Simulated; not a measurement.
# MoRu4: a closer look at a trial structure

Aim: for this structure of MoRu4, get its elastic tensor and see how the gap depends on the level of theory.

Method: DFT PBE, scalar-relativistic, plane waves, PAW, unless a step names another level.

1 further run of the same task is left out (set aside as unsound or not needed). Runs told in other sessions of the task aren't counted.

## Step 1: The starting structure

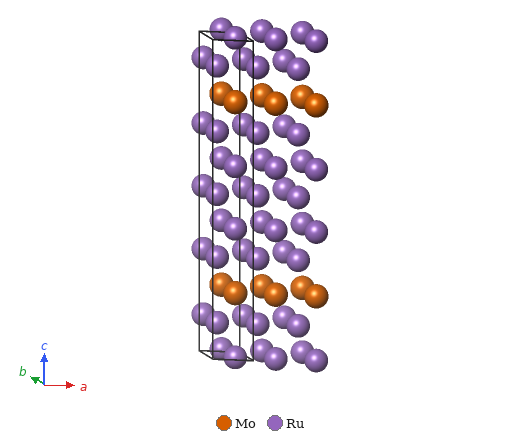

The starting structure, seen slightly off an axis (molybdenum orange, ruthenium purple). 3×2×1 cells are drawn. Atoms on the faces are drawn again on the opposite ones.

As a file:

```xyz
10
Lattice="2.7407 0.0000 0.0000 -1.3704 2.3735 0.0000 0.0000 0.0000 21.7946" Properties=species:S:1:pos:R:3 pbc="T T T"
Mo    1.3704    0.7912   17.4119
Mo    1.3704    0.7912    4.3827
Ru    0.0000    1.5824   15.1812
Ru    0.0000    1.5824   19.6536
Ru    0.0000    1.5824    2.1410
Ru    0.0000    1.5824    6.6134
Ru    0.0000    1.5824   10.8973
Ru    1.3704    0.7912    0.0000
Ru    1.3704    0.7912    8.7681
Ru    1.3704    0.7912   13.0265
```

The cell was relaxed beforehand at this level, from a generated guess; it needn't be the stable form of this composition. At a tolerance of 0.05 Å it has space group P-6m2 (No. 187); it has 14.18 Å³/atom, an uncorrected energy of +0.04 eV/atom over the elements and, on its mesh, gap none (metal).

## Step 2: Strained cells: the elastic tensor

The input, input.yaml:

```yaml
crystal:
  lattice:
    - [2.7421987366, 0.0, 0.0]
    - [-1.3710993683, 2.3748137681, 0.0]
    - [0.0, 0.0, 21.8040670885]
  atoms:
    - { symbol: Mo, position: [0.6666666667, 0.3333333333, 0.7989247506] }
    - { symbol: Mo, position: [0.6666666667, 0.3333333333, 0.2010752494] }
    - { symbol: Ru, position: [0.3333333333, 0.6666666667, 0.6966501166] }
    - { symbol: Ru, position: [0.3333333333, 0.6666666667, 0.9016840805] }
    - { symbol: Ru, position: [0.3333333333, 0.6666666667, 0.0983159195] }
    - { symbol: Ru, position: [0.3333333333, 0.6666666667, 0.3033498834] }
    - { symbol: Ru, position: [0.3333333333, 0.6666666667, 0.5] }
    - { symbol: Ru, position: [0.6666666667, 0.3333333333, 0.0] }
    - { symbol: Ru, position: [0.6666666667, 0.3333333333, 0.4022921752] }
    - { symbol: Ru, position: [0.6666666667, 0.3333333333, 0.5977078248] }
basis:
  ecutwfc: 420
kpoints:
  mp_grid: { grid: [18, 18, 2] }
hamiltonian:
  xc: pbe
scf:
  occupations: { method: fermi_dirac, width: 0.15 }
output:
  forces: true
  stress: true
  eigenvalues: true
elastic:
  mode: relaxed_ion
  amplitude: 0.005
  stencil: two_point
```

Started as:

```console
> dft run input.yaml --threads 4 --pin off --max-ram 8192MiB --backend cpu --events-out ev --progress --plain --runs-dir out
```

What it wrote:

```text
Warning: RAYON_NUM_THREADS=4 ignored (pool sized by the plan → 4); use --threads N
band count auto-derived: 101 (N_el = 156.0; filled up to band 78; 94 by the electrons, moments and atoms)
Engine: dft, x86_64-unknown-linux-gnu
Pseudopotentials: kind: paw
Pseudopotential: Mo, paw, valence charge 14, recommended cutoff 420 eV (normal), Mo.paw
Pseudopotential: Ru, paw, valence charge 16, recommended cutoff 420 eV (normal), Ru.paw
Functional definition: PBE
  parameter kappa = 0.804
  parameter beta = 0.06672455060314922
  exchange = pbe_x(kappa = kappa, mu = beta*pi^2/3)
  correlation = pbe_c(beta = beta)
Crystal: 10 atoms, lattice volume = 141.993 Å³
Basis set: ecut = 420 eV, 2791 PW (Γ), exchange–correlation on 40×40×300 points (8 copies of the dense FFT grid, shifted against one another)
Bands: 101, of which v1, the nominal top of the filled ones, is band 78 counted from 1 (77 counted from 0)
Symmetry: 12 space group operations
Space group: P-6m2 (ITA 187), of the structure as read, at distance tolerance 5.2e-5 Å
k-points: 74 of 648 (time reversal used)
Non-local potential: Mo, projectors of the file, l = 0: 3, l = 1: 2, l = 2: 2, l = 3: 1
Non-local potential: Ru, projectors of the file, l = 0: 3, l = 1: 2, l = 2: 2, l = 3: 1
PAW form: soft (Blöchl's): semilocal exchange-correlation on the pseudo side does not see the compensation charge
PAW one-centre angular grid: Mo, 590 points (default); XC on 64 Gauss nodes
PAW one-centre angular grid: Ru, 590 points (default); XC on 64 Gauss nodes
Initial density: superposition of atomic densities (neutral atoms: chi_scale 0, normalization atom), corrected by the library's trained network
Initial wavefunctions: pseudopotential atomic-orbital guess
Functional: x = pbe(κ = 0.804, μ = 0.2195149727645171), c = pbe(β = 0.06672455060314922)
SCF iter   1: F=—  HF=-56941.562824 eV  |F-HF|=—  |Δ(HF+E_count)|=         —  Δρ=9.01e-3  dr2=1.04e0  ethr=1.77e-3  ⟨swp⟩=5.4  Hψ=23975  notcnv=0  defer=53
preconditioner: auto → Kerker (q_TF=auto, 2.771 Å⁻¹)  [metal: Δε(μ)=0.001 eV  Ē_g=6.113 eV  σ=0.150 eV  W_gap=0.00  n_scr=48 (ndim 8)  ℏωp=27.2 eV  f_vac=0.000  D(μ)=9.69/eV (n_scr^D=126)]
SCF iter   2: F=—  HF=-56941.566157 eV  |F-HF|=—  |Δ(HF+E_count)|=   3.33e-3  Δρ=5.09e-3  dr2=4.13e-1  ethr=6.68e-4  ⟨swp⟩=1.0  Hψ=8660  notcnv=0  defer=51
SCF iter   3: F=—  HF=-56941.563829 eV  |F-HF|=—  |Δ(HF+E_count)|=   2.33e-3  Δρ=6.79e-4  dr2=1.52e-2  ethr=2.65e-4  ⟨swp⟩=1.0  Hψ=7380  notcnv=0  defer=51
SCF iter   4: F=—  HF=-56941.563608 eV  |F-HF|=—  |Δ(HF+E_count)|=   2.22e-4  Δρ=2.50e-4  dr2=1.40e-3  ethr=9.77e-6  ⟨swp⟩=1.0  Hψ=7380  notcnv=0  defer=51
SCF iter   5: F=—  HF=-56941.563603 eV  |F-HF|=—  |Δ(HF+E_count)|=   4.13e-6  Δρ=8.07e-5  dr2=2.73e-5  ethr=8.95e-7  ⟨swp⟩=1.0  Hψ=7380  notcnv=0  defer=51
SCF iter   6: F=—  HF=-56941.563607 eV  |F-HF|=—  |Δ(HF+E_count)|=   3.75e-6  Δρ=2.29e-5  dr2=3.05e-6  ethr=1.75e-8  ⟨swp⟩=2.3  Hψ=12049  notcnv=0  defer=51
SCF iter   7: F=—  HF=-56941.563613 eV  |F-HF|=—  |Δ(HF+E_count)|=   5.57e-6  Δρ=5.16e-6  dr2=1.60e-7  ethr=1.95e-9  ⟨swp⟩=1.0  Hψ=7380  notcnv=0  defer=51
SCF iter   8: F=—  HF=-56941.563613 eV  |F-HF|=—  |Δ(HF+E_count)|=   1.21e-9  Δρ=1.18e-6  dr2=1.57e-8  ethr=1.02e-10  ⟨swp⟩=1.1  Hψ=7387  notcnv=0  defer=51
SCF iter   9: F=—  HF=-56941.563613 eV  |F-HF|=—  |Δ(HF+E_count)|=  9.46e-11  Δρ=2.79e-7  dr2=4.44e-10  ethr=1.00e-11  ⟨swp⟩=1.1  Hψ=7387  notcnv=0  defer=51
SCF iter  10: F=—  HF=-56941.563613 eV  |F-HF|=—  |Δ(HF+E_count)|=  7.28e-12  Δρ=7.16e-8  dr2=2.35e-11  ethr=2.84e-13 (applied; sched 1.00e-12)  ⟨swp⟩=2.0  Hψ=11470  notcnv=0  defer=59
SCF iter  11: F=—  HF=-56941.563613 eV  |F-HF|=—  |Δ(HF+E_count)|=  7.28e-12  Δρ=1.92e-8  dr2=2.52e-12  ethr=1.51e-14 (applied; sched 1.00e-12)  ⟨swp⟩=1.5  Hψ=7840  notcnv=0  defer=94
SCF iter  12: F=-56941.563613 eV  HF=-56941.563613 eV  |F-HF|=7.28e-12  |Δ(HF+E_count)|=  7.28e-12  Δρ=4.95e-9  dr2=9.43e-14  ethr=1.00e-12  ⟨swp⟩=6.7  Hψ=28457  notcnv=0
SCF 1 converged in 12 iterations: F = -56941.563613 eV  dr2 = 9.43e-14
relax step   1: F+E_penalty+E_count = -56941.56361279 eV  Δ(F+E_penalty+E_count) = +0.000e0 eV  max|allowed force component| = 2.133e-4 eV/Å  Δτ_max = 0.0000 Å  (12 SCF iters, accepted)
[... from here on, the SCF cycles and remarks between the steps are left out ...]
relax step   2: F+E_penalty+E_count = -56941.56361279 eV  Δ(F+E_penalty+E_count) = -5.872e-9 eV  max|allowed force component| = 7.007e-5 eV/Å  Δτ_max = 0.0000 Å  (10 SCF iters, accepted)
relax step   3: F+E_penalty+E_count = -56941.56361278 eV  Δ(F+E_penalty+E_count) = +1.523e-8 eV  max|allowed force component| = 2.960e-4 eV/Å  Δτ_max = 0.0000 Å  (8 SCF iters, rejected (line search))
relax step   4: F+E_penalty+E_count = -56941.56361280 eV  Δ(F+E_penalty+E_count) = -7.494e-10 eV  max|allowed force component| = 8.184e-7 eV/Å  Δτ_max = 0.0000 Å  (12 SCF iters, accepted)
relax step   1: F+E_penalty+E_count = -56941.55801243 eV  Δ(F+E_penalty+E_count) = +0.000e0 eV  max|allowed force component| = 1.420e-2 eV/Å  Δτ_max = 0.0000 Å  (12 SCF iters, accepted)
relax step   2: F+E_penalty+E_count = -56941.55811412 eV  Δ(F+E_penalty+E_count) = -1.017e-4 eV  max|allowed force component| = 2.577e-3 eV/Å  Δτ_max = 0.0021 Å  (9 SCF iters, accepted)
relax step   3: F+E_penalty+E_count = -56941.55811680 eV  Δ(F+E_penalty+E_count) = -2.681e-6 eV  max|allowed force component| = 1.617e-4 eV/Å  Δτ_max = 0.0006 Å  (8 SCF iters, accepted)
relax step   4: F+E_penalty+E_count = -56941.55811680 eV  Δ(F+E_penalty+E_count) = -4.147e-9 eV  max|allowed force component| = 1.058e-5 eV/Å  Δτ_max = 0.0000 Å  (12 SCF iters, accepted)
relax step   1: F+E_penalty+E_count = -56941.55817439 eV  Δ(F+E_penalty+E_count) = +0.000e0 eV  max|allowed force component| = 1.361e-2 eV/Å  Δτ_max = 0.0000 Å  (12 SCF iters, accepted)
relax step   2: F+E_penalty+E_count = -56941.55827295 eV  Δ(F+E_penalty+E_count) = -9.856e-5 eV  max|allowed force component| = 7.004e-4 eV/Å  Δτ_max = 0.0026 Å  (9 SCF iters, accepted)
relax step   3: F+E_penalty+E_count = -56941.55827316 eV  Δ(F+E_penalty+E_count) = -2.088e-7 eV  max|allowed force component| = 7.178e-5 eV/Å  Δτ_max = 0.0002 Å  (8 SCF iters, accepted)
relax step   4: F+E_penalty+E_count = -56941.55827316 eV  Δ(F+E_penalty+E_count) = -1.215e-9 eV  max|allowed force component| = 2.388e-5 eV/Å  Δτ_max = 0.0000 Å  (11 SCF iters, accepted)
relax step   1: F+E_penalty+E_count = -56941.55719058 eV  Δ(F+E_penalty+E_count) = +0.000e0 eV  max|allowed force component| = 2.293e-2 eV/Å  Δτ_max = 0.0000 Å  (12 SCF iters, accepted)
relax step   2: F+E_penalty+E_count = -56941.55726054 eV  Δ(F+E_penalty+E_count) = -6.996e-5 eV  max|allowed force component| = 3.786e-3 eV/Å  Δτ_max = 0.0023 Å  (10 SCF iters, accepted)
relax step   3: F+E_penalty+E_count = -56941.55726261 eV  Δ(F+E_penalty+E_count) = -2.067e-6 eV  max|allowed force component| = 1.882e-4 eV/Å  Δτ_max = 0.0004 Å  (9 SCF iters, accepted)
relax step   4: F+E_penalty+E_count = -56941.55726261 eV  Δ(F+E_penalty+E_count) = -5.042e-9 eV  max|allowed force component| = 7.608e-6 eV/Å  Δτ_max = 0.0000 Å  (11 SCF iters, accepted)
relax step   1: F+E_penalty+E_count = -56941.55737299 eV  Δ(F+E_penalty+E_count) = +0.000e0 eV  max|allowed force component| = 2.189e-2 eV/Å  Δτ_max = 0.0000 Å  (12 SCF iters, accepted)
relax step   2: F+E_penalty+E_count = -56941.55744508 eV  Δ(F+E_penalty+E_count) = -7.210e-5 eV  max|allowed force component| = 2.217e-3 eV/Å  Δτ_max = 0.0019 Å  (10 SCF iters, accepted)
relax step   3: F+E_penalty+E_count = -56941.55744585 eV  Δ(F+E_penalty+E_count) = -7.674e-7 eV  max|allowed force component| = 1.396e-4 eV/Å  Δτ_max = 0.0002 Å  (9 SCF iters, accepted)
relax step   4: F+E_penalty+E_count = -56941.55744585 eV  Δ(F+E_penalty+E_count) = -3.260e-9 eV  max|allowed force component| = 6.250e-5 eV/Å  Δτ_max = 0.0000 Å  (11 SCF iters, accepted)
relax step   5: F+E_penalty+E_count = -56941.55744586 eV  Δ(F+E_penalty+E_count) = -6.257e-10 eV  max|allowed force component| = 9.785e-6 eV/Å  Δτ_max = 0.0000 Å  (11 SCF iters, accepted)
relax step   1: F+E_penalty+E_count = -56941.56190677 eV  Δ(F+E_penalty+E_count) = +0.000e0 eV  max|allowed force component| = 1.307e-2 eV/Å  Δτ_max = 0.0000 Å  (10 SCF iters, accepted)
relax step   2: F+E_penalty+E_count = -56941.56197807 eV  Δ(F+E_penalty+E_count) = -7.130e-5 eV  max|allowed force component| = 2.867e-3 eV/Å  Δτ_max = 0.0032 Å  (9 SCF iters, accepted)
relax step   3: F+E_penalty+E_count = -56941.56198135 eV  Δ(F+E_penalty+E_count) = -3.285e-6 eV  max|allowed force component| = 1.710e-4 eV/Å  Δτ_max = 0.0007 Å  (8 SCF iters, accepted)
relax step   4: F+E_penalty+E_count = -56941.56198136 eV  Δ(F+E_penalty+E_count) = -4.249e-9 eV  max|allowed force component| = 3.521e-5 eV/Å  Δτ_max = 0.0000 Å  (11 SCF iters, accepted)
iter 1 solved again at ethr=1.00e-12 eV; its pass at ethr=3.10e-3 eV (dr2=4.31e-10 eV) is discarded
SCF iter   1: F=—  HF=-56941.561977 eV  |F-HF|=—  |Δ(HF+E_count)|=         —  Δρ=9.60e-7  dr2=4.38e-10  ethr=1.00e-12  ⟨swp⟩=2.0  Hψ=70470  notcnv=0
SCF iter   2: F=—  HF=-56941.561981 eV  |F-HF|=—  |Δ(HF+E_count)|=   4.55e-6  Δρ=4.51e-7  dr2=1.05e-10  ethr=2.81e-13 (applied; sched 1.00e-12)  ⟨swp⟩=3.0  Hψ=48018  notcnv=0
SCF iter   3: F=—  HF=-56941.561981 eV  |F-HF|=—  |Δ(HF+E_count)|=  1.46e-11  Δρ=3.05e-7  dr2=4.67e-11  ethr=6.76e-14 (applied; sched 1.00e-12)  ⟨swp⟩=1.0  Hψ=18382  notcnv=0
SCF iter   4: F=—  HF=-56941.561981 eV  |F-HF|=—  |Δ(HF+E_count)|=    0.00e0  Δρ=1.81e-7  dr2=1.61e-11  ethr=2.99e-14 (applied; sched 1.00e-12)  ⟨swp⟩=1.0  Hψ=18382  notcnv=0
SCF iter   5: F=—  HF=-56941.561981 eV  |F-HF|=—  |Δ(HF+E_count)|=    0.00e0  Δρ=1.58e-7  dr2=1.21e-11  ethr=1.03e-14 (applied; sched 1.00e-12)  ⟨swp⟩=1.0  Hψ=18382  notcnv=0
SCF iter   6: F=—  HF=-56941.561981 eV  |F-HF|=—  |Δ(HF+E_count)|=    0.00e0  Δρ=8.48e-8  dr2=3.39e-12  ethr=7.79e-15 (applied; sched 1.00e-12)  ⟨swp⟩=1.0  Hψ=18382  notcnv=0
SCF iter   7: F=—  HF=-56941.561981 eV  |F-HF|=—  |Δ(HF+E_count)|=    0.00e0  Δρ=4.80e-8  dr2=1.06e-12  ethr=2.17e-15 (applied; sched 1.00e-12)  ⟨swp⟩=1.0  Hψ=18382  notcnv=0
SCF iter   8: F=—  HF=-56941.561981 eV  |F-HF|=—  |Δ(HF+E_count)|=    0.00e0  Δρ=2.94e-8  dr2=3.87e-13  ethr=6.82e-16 (applied; sched 1.00e-12)  ⟨swp⟩=1.0  Hψ=18382  notcnv=0
SCF iter   9: F=—  HF=-56941.561981 eV  |F-HF|=—  |Δ(HF+E_count)|=  7.28e-12  Δρ=2.07e-8  dr2=1.88e-13  ethr=2.48e-16 (applied; sched 1.00e-12)  ⟨swp⟩=1.0  Hψ=18382  notcnv=0
iter 10 did not close the SCF: its close was put off for the readings that it lacked (scf_convergence_deferred on its scf_iter line)
SCF iter  10: F=-56941.561981 eV  HF=-56941.561981 eV  |F-HF|=7.28e-12  |Δ(HF+E_count)|=    0.00e0  Δρ=1.67e-9  dr2=3.82e-15  ethr=1.20e-16 (applied; sched 1.00e-12)  ⟨swp⟩=2.2  Hψ=29343  notcnv=0
iter 11 did not close the SCF: its close was put off for the readings that it lacked (scf_convergence_deferred on its scf_iter line)
SCF iter  11: F=-56941.561981 eV  HF=-56941.561981 eV  |F-HF|=7.28e-12  |Δ(HF+E_count)|=  1.46e-11  Δρ=1.32e-9  dr2=1.94e-15  ethr=6.41e-17 (applied; sched 1.00e-12)  ⟨swp⟩=1.0  Hψ=18382  notcnv=0
iter 12 did not close the SCF: its close was put off for the readings that it lacked (scf_convergence_deferred on its scf_iter line)
SCF iter  12: F=-56941.561981 eV  HF=-56941.561981 eV  |F-HF|=7.28e-12  |Δ(HF+E_count)|=    0.00e0  Δρ=2.21e-10  dr2=3.07e-17  ethr=6.41e-17 (applied; sched 1.00e-12)  ⟨swp⟩=1.0  Hψ=18382  notcnv=0
iter 13 did not close the SCF: its close was put off for the readings that it lacked (scf_convergence_deferred on its scf_iter line)
SCF iter  13: F=-56941.561981 eV  HF=-56941.561981 eV  |F-HF|=0.00e0  |Δ(HF+E_count)|=  7.28e-12  Δρ=5.08e-11  dr2=6.35e-18  ethr=6.41e-17 (applied; sched 1.00e-12)  ⟨swp⟩=1.0  Hψ=18382  notcnv=0
SCF iter  14: F=-56941.561981 eV  HF=-56941.561981 eV  |F-HF|=7.28e-12  |Δ(HF+E_count)|=  7.28e-12  Δρ=1.45e-11  dr2=8.21e-19  ethr=1.00e-12  ⟨swp⟩=1.1  Hψ=37646  notcnv=0
SCF 31 converged in 14 iterations: F = -56941.561981 eV  dr2 = 8.21e-19
iter 1 solved again at ethr=4.20e-5 eV; its pass at ethr=3.10e-3 eV (dr2=6.55e-2 eV) is discarded
SCF iter   1: F=—  HF=-56941.588892 eV  |F-HF|=—  |Δ(HF+E_count)|=         —  Δρ=9.27e-3  dr2=6.56e-2  ethr=4.20e-5  ⟨swp⟩=2.5  Hψ=91540  notcnv=0
SCF iter   2: F=—  HF=-56941.567339 eV  |F-HF|=—  |Δ(HF+E_count)|=   2.16e-2  Δρ=3.91e-3  dr2=1.44e-2  ethr=4.20e-5  ⟨swp⟩=1.0  Hψ=18382  notcnv=0
SCF iter   3: F=—  HF=-56941.561949 eV  |F-HF|=—  |Δ(HF+E_count)|=   5.39e-3  Δρ=7.99e-4  dr2=3.81e-4  ethr=9.26e-6  ⟨swp⟩=2.5  Hψ=32343  notcnv=0
SCF iter   4: F=—  HF=-56941.561896 eV  |F-HF|=—  |Δ(HF+E_count)|=   5.31e-5  Δρ=8.47e-5  dr2=7.46e-6  ethr=2.44e-7  ⟨swp⟩=1.5  Hψ=20306  notcnv=0
SCF iter   5: F=—  HF=-56941.561907 eV  |F-HF|=—  |Δ(HF+E_count)|=   1.08e-5  Δρ=2.39e-5  dr2=6.99e-7  ethr=4.79e-9  ⟨swp⟩=2.1  Hψ=28443  notcnv=0
Step cancelled. What follows is not a result of the run: it is the report of the last solve that finished, which converged after 14 SCF iterations.
Free energy (F): -56941.561981 eV
Harris-Foulkes:  -56941.561981 eV  (|F-HF|=7.28e-12)
Internal energy: -56940.848776 eV  (E = F + TS)
E sigma→0 (E₀):  -56941.205379 eV
Entropy (-TS):   -0.713206 eV (-71.321 meV/atom)
Fermi energy:    22.411947 eV
--- Per-component energies (eV) ---
  E_band       = -606.220858
  E_kinetic    = 4994.130121
  E_local      = -12289.986922  (includes V_loc(G=0)·N_el)
  E_nonlocal   = 3030.215749
  E_hartree    = 4045.931498
  E_xc         = -1890.817622
  E_vxc        = -2371.093473  (∫ρ·V_xc dr)
  E_paw        = -34088.405045  (= ΣΔE_a)
  E_vpaw       = -2061.347947  (= ΣTr[D̂ρ^β])
  E_aug_tail   = -0.001383  (compensation charges beyond the density's cutoff)
  E_ewald      = -20741.915173
  E_smearing   = -0.713206  (= −TS)
  E_closure    = 0.000000  (closes the sum)
  Σ components = -56941.561981   (vs F -56941.561981, Δ=0.00e0)
--- Forces (eV/Å), atoms counted from 1 ---
  atom   1  Mo    -0.00000000     0.00000422    -0.00000362
  atom   2  Mo    -0.00000000    -0.00000324     0.00000110
  atom   3  Ru     0.00000000     0.00000991    -0.00000022
  atom   4  Ru     0.00000000     0.00000583     0.00000736
  atom   5  Ru     0.00000000     0.00000318    -0.00000363
  atom   6  Ru     0.00000000    -0.00000470     0.00000211
  atom   7  Ru     0.00000000     0.00001309     0.00000100
  atom   8  Ru    -0.00000000    -0.00000964    -0.00000223
  atom   9  Ru    -0.00000000     0.00001655     0.00000634
  atom  10  Ru    -0.00000000    -0.00003521    -0.00000820
  max |Σ_I F_I| component: 4.33e-11 eV/Å
--- Stress (GPa, compression-positive) ---
        0.003718       0.000000       0.000000
        0.000000       0.000694       0.741261
        0.000000       0.741261       0.012204
  P = ⅓ Tr σ = 0.0055 GPa (0.055 kbar)
End of that report.
Error: SIGTERM received: cancelled by the caller after 5 completed SCF iterations
```

Run time: 39 min. Hardware: 4 threads of Intel Xeon at 2.50GHz (Skylake/Cascade Lake), shared host.

Time ran out before the run ended; nothing from it is used below.

(Continued in part 2 of 2.)
